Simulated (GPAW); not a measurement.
# X-ray absorption near the Li K edge of LiAl₃ beside the emission into the same level

LiAl₃ in the cubic space group Pm3̄m, with a = 3.996 Å. Nearest to the absorbing atom are 12 Al at 2.83 Å. The Li K edge was computed with LDA in GPAW, from dipole transitions into the empty bands. The core level stays filled, so the final states are those of the ground state. Each line is drawn as a Gaussian of 0.9 eV full width that widens to 3.5 eV at 25 eV.

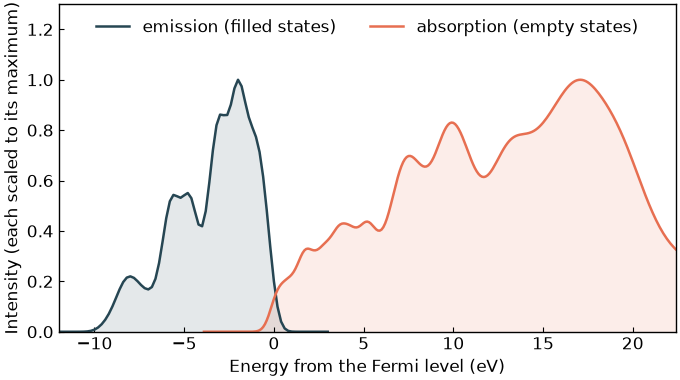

The emission is strongest 2.0 eV below the Fermi level, the absorption 17.1 eV above it. There is no gap on the mesh used, so the filled and empty parts meet. Both parts show the p character at the Li atom: emission that of the filled bands, absorption that of the empty ones. Such bands belong to the neighbours as well. Part of the fall towards the end of the range may be lost weight, since the method's partial waves grow incomplete there. The missing core hole would change the absorption, in the first few eV most of all. Whether LiAl₃ takes this structure at room conditions isn't tested here.

What the underlying runs cost (GPAW, LDA, LiAl3, 4 atoms, cutoff 500 eV), all on 4 MPI ranks of Arm Neoverse V2, shared host:

| run | k-mesh | spectrum's k-mesh | empty bands | wall time |
| --- | --- | --- | --- | --- |
| SCF | 6×6×6 | – | – | 3.3 s |
| core-level spectrum | 9×9×9 | 8×8×8 | 41 | 12 s |
